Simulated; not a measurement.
# The band structure of CsPbBr₃ by PBE and HSE06

CsPbBr₃ in the cubic space group Pm3̄m, with a = 5.949 Å. The same cell and path were run with PBE and HSE06. Each set has its zero at its own valence-band top.

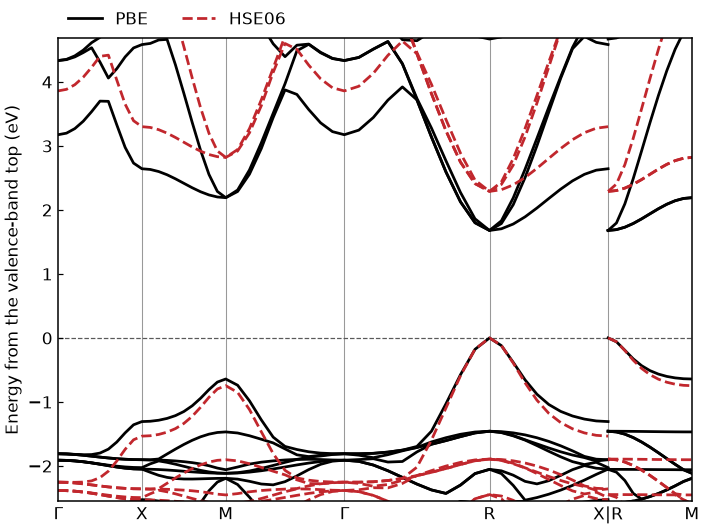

| functional | gap on the path (eV) | smallest vertical gap (eV) | valence top | conduction bottom |
| --- | --- | --- | --- | --- |
| PBE | 1.68 | 1.68 | R | R |
| HSE06 | 2.29 | 2.29 | R | R |

HSE06 gives the widest gap on this path, 2.29 eV, and PBE the narrowest, 1.68 eV: 0.61 eV apart. Both band edges stay at the same points. No spin–orbit coupling is included, which for Pb changes the bands noticeably.

Unless a measurement is named, the values are calculated.

Wall times of the underlying runs (SCF and bands, CsPbBr3, 5 atoms, k-mesh 4×4×4, cutoff 420 eV), all on 1 × NVIDIA GB200 (shared by up to 2 runs) with 16 threads of Arm Neoverse V2, shared host:

| level | wall time |
| --- | --- |
| PBE | 4.3 s |
| HSE06 | 23 s |
